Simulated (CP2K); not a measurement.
## Electronic structure of BN in real space

```yaml
crystal:
  lattice:
    - [-1.14102, -2.22635, 0.00000]
    - [1.14102, 0.81903, -2.07022]
    - [2.97106, -0.81903, 2.07022]
  atoms:
    - { symbol: N, position: [0.30258, 0.66082, 0.98765] }
    - { symbol: B, position: [0.99213, 0.00701, 0.99776] }
```

Space group P1; a structure from a database of computed crystals, not necessarily the ambient phase; changed on purpose from its base cell (atoms moved at random by about 0.05 A); not relaxed (largest force 1.6 eV/Å); computed pressure about 4 GPa in this cell.

All numbers below come from Kohn-Sham DFT of a periodic cell, PBE, GTH-PBE with UZH-TZVP basis (CP2K).

The density is the valence pseudo-density of a pseudopotential calculation; it isn't the true density close to the nuclei.

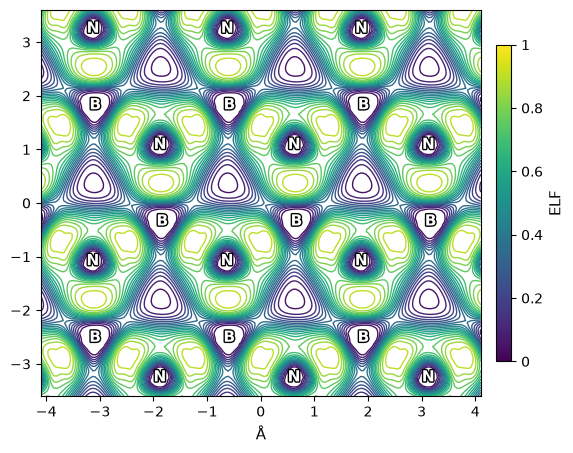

Figure 1. ELF on the (001) plane of the conventional cell.

Interpret the plot.

Answer. Atoms in the plane: N and B. B–N (1.43 Å): the ELF peaks at about 0.95 between the atoms: a shared but strongly polarised pair. B–N (1.48 Å): the ELF peaks at about 0.95 between the atoms; a shared but strongly polarised pair.

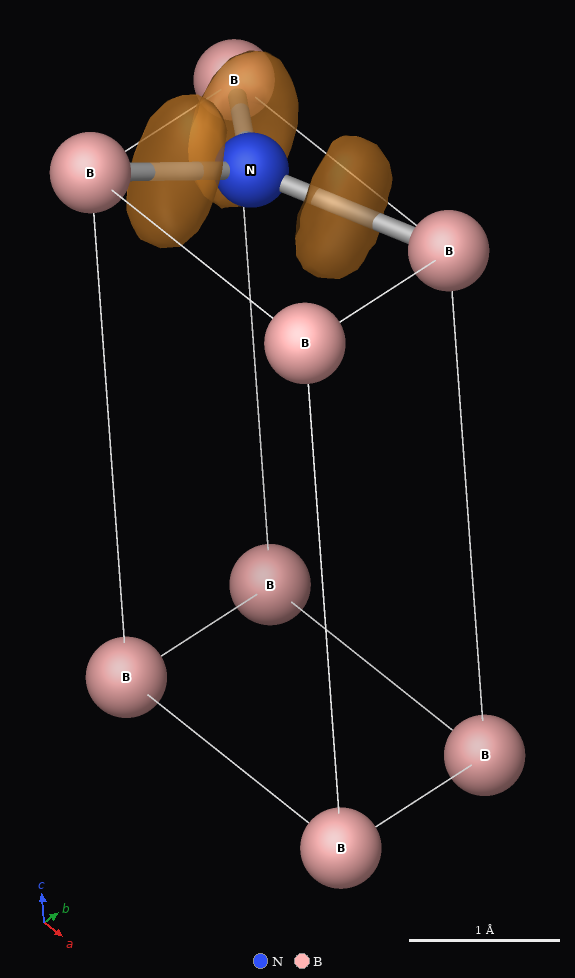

Figure 2. Isosurface of the ELF at 0.85 (orange), seen slightly off an axis. Only the valence region is drawn (cores and ρ < 0.01 e/Å³ removed). Sticks mark near contacts.

Where are the electrons localised?

Answer. At this value the surface marks out three regions between bonded B–N atoms (shared pairs), counted in one cell of 2 atoms. Regions shared between cells count once.


B–N (1.42 Å): the ELF peaks at about 0.95 between the atoms (a polar covalent bond).

Metal or insulator at this level of theory?

Answer. It is gapped, with a Kohn–Sham gap of 3.7 eV on the k-point mesh (the band edges may lie off the mesh, which would make the gap smaller).

Cost: the PBE single point behind this (2 atoms in its input) took 4.5 min of wall time on one thread of AMD EPYC 7R43 (Zen 3). Launch command: `OMP_NUM_THREADS=1 cp2k.psmp -i bn_scf.inp -o bn_scf.out`. The host was shared with other jobs.
